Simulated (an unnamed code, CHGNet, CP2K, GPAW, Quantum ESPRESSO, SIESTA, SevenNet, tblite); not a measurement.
# Priceite (P2_1/c), Ca2B5H7O13 (108 atoms) in SIESTA

Aim: run Priceite (P2_1/c), Ca2B5H7O13 (108 atoms) in SIESTA and see how near its forces come to a plane-wave reference.

Method: the method is named at each step, in SIESTA 5.4.2.

## (1) The structure

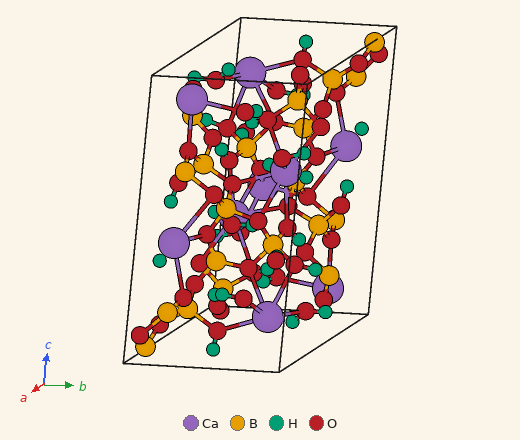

The cell as given, slightly off an axis (calcium purple, boron orange, hydrogen teal, oxygen red). Bonds to atoms that aren't drawn are left out. Some periodic images of atoms are drawn too.

The cell holds 108 atoms: 8 Ca, 20 B, 28 H and 52 O. Its edges and angles: a = 11.580 Å, b = 6.984 Å, c = 12.352 Å, α = 90.0°, β = 110.6°, γ = 90.0°. It derives from Ca2B5H7O13 (P2_1/c), repeated 1×1×1. Ca2B5H7O13, space group P2_1/c, structure from the Crystallography Open Database, 1 x 1 x 1 conventional cells; every coordinate displaced by a Gaussian of 0.02 Å; bonds to H set to neutron lengths (C-H 1.089, N-H 1.015, O-H 0.983, B-H 1.19 Å) where the listed ones are shorter. Then every atom was moved at random, 0.05 Å r.m.s. a Cartesian component (hydrogen 0.6 of that).

The yardstick, on the same geometry:

| Item | Value |
| --- | --- |
| method | Kohn-Sham DFT, PBE, SSSP efficiency 1.3.0 pseudopotentials, plane waves (Quantum ESPRESSO 7.5); sssp-pbe-1.3.0-efficiency, cutoffs 60/480 Ry, Γ point |
| r.m.s. force component | 2.053 eV/Å |
| longest force | 12.41 eV/Å |
| pressure | 3.535 GPa |
| gap (highest filled to lowest empty level) | 4.711 eV |
| time | 3.9 min on 2 MPI ranks of Arm Neoverse V1, shared host |
| CPU time | 7.8 min |

## (2) PBE, DZP, shift 0.01 Ry, mesh 500 Ry

Method: Kohn-Sham DFT, PBE, PseudoDojo 0.4.1 norm-conserving pseudopotentials (converted to PSML), numerical atomic orbitals (DZP), diagonalisation.

The .psml files are PseudoDojo norm-conserving potentials that we converted to this format, checked against plane waves on the same files for H, C, O, Si, Ge and Ca alone.

File input.fdf:

```
SystemLabel cell
NumberOfAtoms 108
NumberOfSpecies 4
%block ChemicalSpeciesLabel
  1 20 Ca
  2 5 B
  3 1 H
  4 8 O
%endblock ChemicalSpeciesLabel
LatticeConstant 1.0 Ang
%block LatticeVectors
  11.58000 0.00000 0.00000
  0.00000 6.98440 0.00000
  -4.34050 0.00000 11.56425
%endblock LatticeVectors
PAO.BasisSize DZP
PAO.EnergyShift 0.01 Ry
XC.Functional GGA
XC.Authors PBE
MeshCutoff 500 Ry
%block kgrid_Monkhorst_Pack
  1 0 0 0.0
  0 1 0 0.0
  0 0 1 0.0
%endblock kgrid_Monkhorst_Pack
SolutionMethod diagon
OccupationFunction FD
ElectronicTemperature 580 K
SCF.Mixer.Method Pulay
SCF.Mixer.Weight 0.15
SCF.Mixer.History 8
SCF.Mix Hamiltonian
MaxSCFIterations 300
SCF.DM.Tolerance 1e-04
SCF.H.Tolerance 1.0e-3 eV
WriteForces T
Write.HirshfeldPop T
Write.VoronoiPop T
Write.DM F
Write.H F
XML.Write F
AtomicCoordinatesFormat Fractional
%block AtomicCoordinatesAndAtomicSpecies
  0.01303 0.75986 0.57949 1
  0.98497 0.26496 0.92217 1
  0.99966 0.24735 0.42570 1
  0.01181 0.73282 0.08464 1
  0.31514 0.24775 0.38304 1
  0.69029 0.72827 0.12180 1
  0.69384 0.75324 0.63076 1
  0.31256 0.26099 0.87963 1
  0.24748 0.75823 0.35303 2
  0.75618 0.24757 0.14816 2
  0.74710 0.25220 0.64932 2
  0.24430 0.75416 0.85827 2
  0.00758 0.72980 0.32130 2
  0.97898 0.23897 0.17999 2
  0.98568 0.26662 0.67058 2
  0.00777 0.77616 0.82108 2
  0.17096 0.54086 0.48160 2
  0.81328 0.03175 0.02192 2
  0.82405 0.46529 0.51736 2
  0.18771 0.96872 0.98163 2
  0.29954 0.27833 0.61699 2
  0.69870 0.78662 0.87746 2
  0.68939 0.71579 0.37158 2
  0.30687 0.22049 0.12683 2
  0.28779 0.62275 0.69382 2
  0.71481 0.13343 0.80755 2
  0.71769 0.37730 0.31073 2
  0.28094 0.87538 0.18790 2
  0.49072 0.22173 0.64739 3
  0.50942 0.72021 0.85620 3
  0.50845 0.78183 0.35554 3
  0.49380 0.27061 0.14530 3
  0.30734 0.00519 0.70696 3
  0.68171 0.50040 0.78942 3
  0.68163 0.99793 0.29249 3
  0.31690 0.49640 0.20514 3
  0.25706 0.92058 0.49376 3
  0.74538 0.42906 0.01062 3
  0.75066 0.06860 0.51412 3
  0.25286 0.56516 0.98439 3
  0.89794 0.85771 0.37696 3
  0.10523 0.36494 0.11648 3
  0.10251 0.13546 0.61843 3
  0.89423 0.63333 0.87479 3
  0.89521 0.53236 0.23455 3
  0.10507 0.03981 0.26365 3
  0.10835 0.46451 0.76674 3
  0.89854 0.96835 0.73942 3
  0.55850 0.25267 0.44563 3
  0.43871 0.75464 0.05499 3
  0.43639 0.75052 0.55606 3
  0.55958 0.25243 0.93973 3
  0.53738 0.49024 0.40228 3
  0.46367 0.97264 0.10093 3
  0.45929 0.51848 0.59744 3
  0.54011 0.02888 0.90130 3
[... 48 atom lines left out ...]
  0.32508 0.45141 0.71747 4
  0.67416 0.93907 0.78490 4
  0.67050 0.56352 0.28259 4
  0.33149 0.06872 0.21557 4
%endblock AtomicCoordinatesAndAtomicSpecies
```

Run with:

```sh
$ OMP_NUM_THREADS=1 mpirun -np 4 siesta < input.fdf > output.txt
```

What it wrote:

```text
Version         : 5.4.2
reinit: System Name:
reinit: System Label: cell
initatom: Reading input for the pseudopotentials and atomic orbitals ----------
Species number:   1 Atomic number:   20 Label: Ca
Species number:   2 Atomic number:    5 Label: B
Species number:   3 Atomic number:    1 Label: H
Species number:   4 Atomic number:    8 Label: O
Ground state valence configuration (from tables):   4s02  4p00  3d00  4f00
Ground state valence configuration (from tables):   2s02  2p01  3d00  4f00
Ground state valence configuration (from tables):   1s01  2p00  3d00  4f00
Ground state valence configuration (from tables):   2s02  2p04  3d00  4f00
---- Processing specs for species: Ca
GGA--PBE XC_GGA_X_PBE--XC_GGA_C_PBE pb
Semicore shell(s) with  8 electrons included in the valence for Ca
---- Processing specs for species: B
GGA--PBE XC_GGA_X_PBE--XC_GGA_C_PBE pb
---- Processing specs for species: H
GGA--PBE XC_GGA_X_PBE--XC_GGA_C_PBE pb
---- Processing specs for species: O
GGA--PBE XC_GGA_X_PBE--XC_GGA_C_PBE pb
Semicore shell(s): 3s 3p
Fallback to non-perturbative polarization scheme for Ca
Please see the manual if this is not desired in principle
B pseudopotential only contains V_ls up to l=1 -- lmxkb reset.
H pseudopotential only contains V_ls up to l=1 -- lmxkb reset.
O pseudopotential only contains V_ls up to l=2 -- lmxkb reset.
Using PAO.SplitTailNorm
%block ChemicalSpeciesLabel
    1   20 Ca                      # Species index, atomic number, species label
    2    5 B                       # Species index, atomic number, species label
    3    1 H                       # Species index, atomic number, species label
    4    8 O                       # Species index, atomic number, species label
%endblock ChemicalSpeciesLabel
%block PAO.Basis                 # Define Basis set
Ca                    4                    # Species label, number of l-shells
 n=3   0   1                         # n, l, Nzeta
   3.189
   1.000
[... lines left out ...]
Total number of electrons:   480.000000
[... lines left out ...]
        0.000000    6.984400    0.000000
       -4.340500    0.000000   11.564250
outcell: Cell vector modules (Ang)   :   11.580000    6.984400   12.351997
outcell: Cell angles (23,13,12) (deg):     90.0000    110.5730     90.0000
outcell: Cell volume (Ang**3)        :    935.3090
Gamma-point calculation with interaction between periodic images
Gamma-point calculation with interaction between periodic images
Some features might not work optimally:
Some features might not work optimally:
e.g. DM initialization from atomic data
e.g. DM initialization from atomic data
new_DM -- step:     1
Initializing Density Matrix...
Attempting to read DM from file... Failed...
DM filled with atomic data:
InitMesh: MESH = 150 x 96 x 160 = 2304000
InitMesh: Mesh cutoff (required, used) =   500.000   522.139 Ry
stepf: Fermi-Dirac step function
        iscf     Eharris(eV)        E_KS(eV)     FreeEng(eV)     dDmax    Ef(eV) dHmax(eV)
   scf:    1   -33814.215124   -33897.172345   -33897.172345  1.738976 -6.014492  7.416756
   scf:    2   -33933.564337   -33916.708077   -33916.708077  0.067641 -6.504993  4.659196
   scf:    3   -33933.578556   -33929.637624   -33929.637624  0.125978 -3.878528  0.834465
[...]
scf:   10   -33929.943098   -33929.943091   -33929.943091  0.000189 -4.248963  0.001642
   scf:   11   -33929.943092   -33929.943091   -33929.943091  0.000054 -4.248446  0.000547
SCF Convergence by DM+H criterion
max |DM_out - DM_in|         :     0.0000543777
max |H_out - H_in|      (eV) :     0.0005469555
SCF cycle converged after 11 iterations
Using DM_out to compute the final energy and forces
siesta: E_KS(eV) =           -33929.9431
siesta: E_KS - E_eggbox =    -33929.9431
siesta: Atomic forces (eV/Ang):
     1   -0.161750    0.516120    0.057824
     2    0.129069   -0.586098   -0.060067
     3   -1.098367   -1.006630   -1.184462
[...]
107   -0.290095   -0.700671   -0.250272
   108   -0.377286   -2.461115    0.075328
----------------------------------------
   Tot    0.011359    0.009221    0.008128
----------------------------------------
   Max   11.867021
   Res    2.148451    sqrt( Sum f_i^2 / 3N )
----------------------------------------
   Max   11.867021    constrained
Stress tensor Voigt[x,y,z,yz,xz,xy] (kbar):      -56.93      -38.31      -70.46        3.34      -25.71       27.41
(Free)E + p*V (eV/cell)   -33897.6991
Target enthalpy (eV/cell)   -33929.9431
siesta: Program's energy decomposition (eV):
siesta: Ebs     =     -8111.828061
siesta: Eions   =     51355.612284
siesta: Ena     =      8761.516621
siesta: Ekin    =     20355.459536
siesta: Enl     =     -3092.127859
siesta: DEna    =      -102.205928
siesta: DUscf   =        25.655950
siesta: Ex      =     -7945.843205
siesta: Ec      =      -576.785923
siesta: Exc     =     -8522.629127
siesta: Eharris =    -33929.943092
siesta: Etot    =    -33929.943091
siesta: FreeEng =    -33929.943091
siesta: Final energy (eV):
siesta:  Band Struct. =   -8111.828061
siesta:       Kinetic =   20355.459536
siesta:       Hartree =   11274.603098
siesta:         Exch. =   -7945.843205
siesta:         Corr. =    -576.785923
siesta:   Exch.-corr. =   -8522.629127
siesta:  Ion-electron =  -41657.504269
siesta:       Ion-ion =  -15379.872329
siesta:         Total =  -33929.943091
siesta:         Fermi =      -4.248446
siesta: Stress tensor (static) (eV/Ang**3):
siesta:    -0.035535    0.017111   -0.016050
siesta:     0.017111   -0.023910    0.002083
siesta:    -0.016050    0.002083   -0.043977
siesta: Cell volume =        935.309046 Ang**3
siesta: Pressure (static):
siesta:                Solid            Molecule  Units
siesta:           0.00037547          0.00036002  Ry/Bohr**3
siesta:           0.03447414          0.03305566  eV/Ang**3
siesta:          55.23366732         52.96101180  kBar
    Orbital volume contribution        =          38.705903 eV
    (Free)E + p_basis*V_orbitals       =      -33891.237188 eV
    (Free)Eharris+ p_basis*V_orbitals  =      -33891.237189 eV
Hirshfeld Atomic Populations:
Atom #   charge [q] valence [e]  Species
     1     0.423231    9.576769  Ca
     2     0.406895    9.593105  Ca
     3     0.429909    9.570091  Ca
[...]
9     0.162927    2.837073  B
    10     0.172882    2.827118  B
    11     0.157779    2.842221  B
[...]
29     0.110892    0.889108  H
    30     0.102530    0.897470  H
    31     0.109432    0.890568  H
[...]
57    -0.196741    6.196741  O
    58    -0.188502    6.188502  O
    59    -0.192804    6.192804  O
[...]
--------------------
 Total     0.000001
Voronoi Atomic Populations:
Atom #   charge [q] valence [e]  Species
[...]
7     0.256910    9.743090  Ca
     8     0.289378    9.710622  Ca
[...]
27     0.218132    2.781868  B
    28     0.192168    2.807832  B
[...]
55     0.161928    0.838072  H
    56     0.133202    0.866798  H
[...]
107    -0.204837    6.204837  O
   108    -0.224319    6.224319  O
--------------------
 Total     0.000001
```

Banners, paths, timers and routine set-up lines are dropped from the logs unmarked, and long logs keep their key lines alone; longer cuts are marked.

Against the reference:

* r.m.s. force component: 2.148 eV/Å
* r.m.s. difference of force components: 189.8 meV/Å
* longest difference of force vectors: 770.3 meV/Å
* force difference over r.m.s. force: 9.241 %
* slope of forces against the reference's: 1.043
* correlation of force components: 0.997
* gap (highest filled to lowest empty level): 4.487 eV
* gap difference: -0.2235 eV
* pressure: 5.523 GPa
* pressure difference: 1.988 GPa

Length of the force difference by element (eV/Å):

| element | atoms | mean | most |
| --- | --- | --- | --- |
| B | 20 | 0.28 | 0.60 |
| Ca | 8 | 0.35 | 0.65 |
| H | 28 | 0.32 | 0.43 |
| O | 52 | 0.30 | 0.77 |

Levels nearest the highest filled one (eV from it): -1.16, -1.13, -1.12, -1.08, -1.02, -0.97, -0.94, -0.87, -0.66, -0.38, -0.27, 0.00, 4.49, 5.59, 5.76, 5.77, 6.07, 6.18, 6.30, 6.39, 6.63, 6.71, 6.92, 7.30.

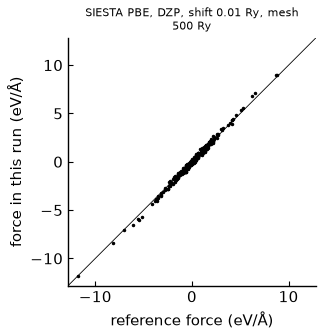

Force components against those of the reference; the line marks equality.

Local excerpt of 13 atoms (numbers count through the whole input) about Ca6, one of the 8 Ca atoms; x, y, z are measured from there.

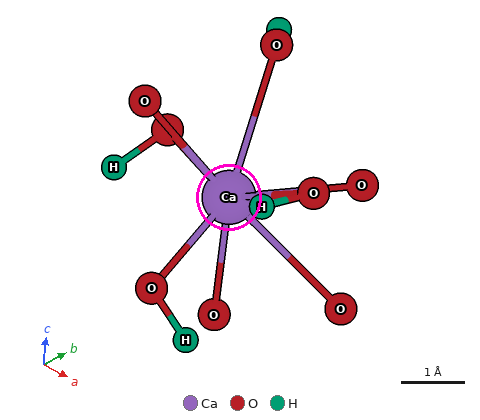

The atoms of the table, within 2.9 Å (arrows a, b, c point along x, y, z); some may hide others; the central atom is ringed.

| atom | x | y | z | distance (Å) | bonds | Hirshfeld charge (e) | Fx | Fy | Fz (eV/Å) |
| --- | --- | --- | --- | --- | --- | --- | --- | --- | --- |
| Ca6 | 0.00 | 0.00 | 0.00 | 0.00 | 8 | 0.40 | -0.25 | 1.78 | 0.31 |
| O66 | 0.37 | -2.15 | -0.64 | 2.27 | 3 | -0.20 | 0.94 | -1.09 | -0.43 |
| O107 | -0.93 | -1.15 | 1.86 | 2.38 | 3 | -0.18 | -0.29 | -0.70 | -0.25 |
| O58 | -2.20 | 0.93 | -0.17 | 2.40 | 3 | -0.19 | 3.97 | -11.87 | 0.32 |
| O81 | 2.07 | -0.35 | 1.22 | 2.43 | 4 | -0.16 | -2.55 | -2.73 | -1.89 |
| O102 | -0.26 | 0.16 | -2.41 | 2.43 | 3 | -0.19 | 0.80 | 0.30 | 0.23 |
| O70 | 0.73 | 2.38 | -0.42 | 2.53 | 3 | -0.20 | -1.91 | 1.32 | 0.84 |
| O94 | 1.85 | 0.79 | -1.55 | 2.54 | 4 | -0.18 | -0.26 | -3.76 | -2.40 |
| O99 | -0.25 | 1.16 | 2.28 | 2.57 | 3 | -0.18 | -2.04 | -1.73 | 0.88 |
| H45 | 1.88 | -1.37 | 1.30 | 2.67 | 1 | 0.10 | 0.49 | 1.14 | -0.52 |
| H38 | 1.12 | -2.09 | -1.29 | 2.70 | 1 | 0.10 | -0.32 | -0.23 | -0.04 |
| H50 | -2.62 | 0.18 | -0.77 | 2.74 | 1 | 0.13 | 0.20 | 2.46 | 1.03 |
| H35 | -0.84 | 1.88 | 1.97 | 2.86 | 1 | 0.08 | 0.40 | 0.30 | -0.08 |

Forces lie 9.2 % from the reference's.

## (3) PBE, DZP, shift 0.01 Ry, mesh 700 Ry

Method: Kohn-Sham DFT, PBE, PseudoDojo 0.4.1 norm-conserving pseudopotentials (converted to PSML), numerical atomic orbitals (DZP), diagonalisation.

Edit input.fdf of step 2 so:

```diff
@@ -19,3 +19,3 @@
 XC.Authors PBE
-MeshCutoff 500 Ry
+MeshCutoff 700 Ry
 %block kgrid_Monkhorst_Pack
```

What it wrote:

```text
Version         : 5.4.2
reinit: System Name:
reinit: System Label: cell
initatom: Reading input for the pseudopotentials and atomic orbitals ----------
Species number:   1 Atomic number:   20 Label: Ca
Species number:   2 Atomic number:    5 Label: B
Species number:   3 Atomic number:    1 Label: H
Species number:   4 Atomic number:    8 Label: O
Ground state valence configuration (from tables):   4s02  4p00  3d00  4f00
Ground state valence configuration (from tables):   2s02  2p01  3d00  4f00
[... lines left out ...]
        iscf     Eharris(eV)        E_KS(eV)     FreeEng(eV)     dDmax    Ef(eV) dHmax(eV)
[... lines left out ...]
SCF Convergence by DM+H criterion
[... lines left out ...]
SCF cycle converged after 11 iterations
[... lines left out ...]
   Max   11.867417
[... lines left out ...]
   Max   11.867417    constrained
Stress tensor Voigt[x,y,z,yz,xz,xy] (kbar):      -57.01      -38.44      -70.52        3.33      -25.68       27.41
[... lines left out ...]
siesta: FreeEng =    -33929.963546
[... lines left out ...]
siesta:         Fermi =      -4.248518
[... lines left out ...]
siesta:           0.03453126          0.03310661  eV/Ang**3
siesta:          55.32517625         53.04264072  kBar
    Orbital volume contribution        =          38.705903 eV
    (Free)E + p_basis*V_orbitals       =      -33891.257643 eV
    (Free)Eharris+ p_basis*V_orbitals  =      -33891.257643 eV
Hirshfeld Atomic Populations:
Atom #   charge [q] valence [e]  Species
     1     0.423230    9.576770  Ca
     2     0.406895    9.593105  Ca
     3     0.429907    9.570093  Ca
[...]
9     0.162928    2.837072  B
    10     0.172881    2.827119  B
    11     0.157778    2.842222  B
[...]
29     0.110891    0.889109  H
    30     0.102529    0.897471  H
    31     0.109431    0.890569  H
[...]
57    -0.196744    6.196744  O
    58    -0.188502    6.188502  O
    59    -0.192803    6.192803  O
[...]
--------------------
 Total    -0.000000
Voronoi Atomic Populations:
Atom #   charge [q] valence [e]  Species
[...]
7     0.256821    9.743179  Ca
     8     0.289343    9.710657  Ca
[...]
27     0.219311    2.780689  B
    28     0.192140    2.807860  B
[...]
55     0.161836    0.838164  H
    56     0.133321    0.866679  H
[...]
107    -0.204871    6.204871  O
   108    -0.224603    6.224603  O
--------------------
 Total    -0.000000
```

Numbers from this run, and their distance from the reference:

```
r.m.s. force component                           : 2.149 eV/Å
r.m.s. difference of force components            : 189.8 meV/Å
longest difference of force vectors              : 770.1 meV/Å
force difference over r.m.s. force               : 9.242 %
slope of forces against the reference's          : 1.043
correlation of force components                  : 0.997
gap (highest filled to lowest empty level) : 4.487 eV
gap difference                                   : -0.2236 eV
pressure                                         : 5.532 GPa
pressure difference                              : 1.998 GPa
energy less the same-level run's                 : -0.1894 meV/atom
r.m.s. force difference from the same-level run  : 1.007 meV/Å
```

Against the first run (9.2 %), the force difference from the reference is 9.2 %: the change moves forces by 1.0 meV/Å r.m.s., so most of the difference comes from elsewhere.

(Part 1 of 2 ends here.)

[Also dropped from logs without a mark: logging warnings of Python, and SIESTA's first energy breakdown and zero terms.]

[Logs are printed without paths, hosts, clocks, repeated set-up lines and the standing remarks that a program may print on its own settings, such as how far it seeks lower states.]

[Hosts, paths, dates, database ids (printed as entryN), source tags and the programs' standing remarks are cut or masked in the printed files.]
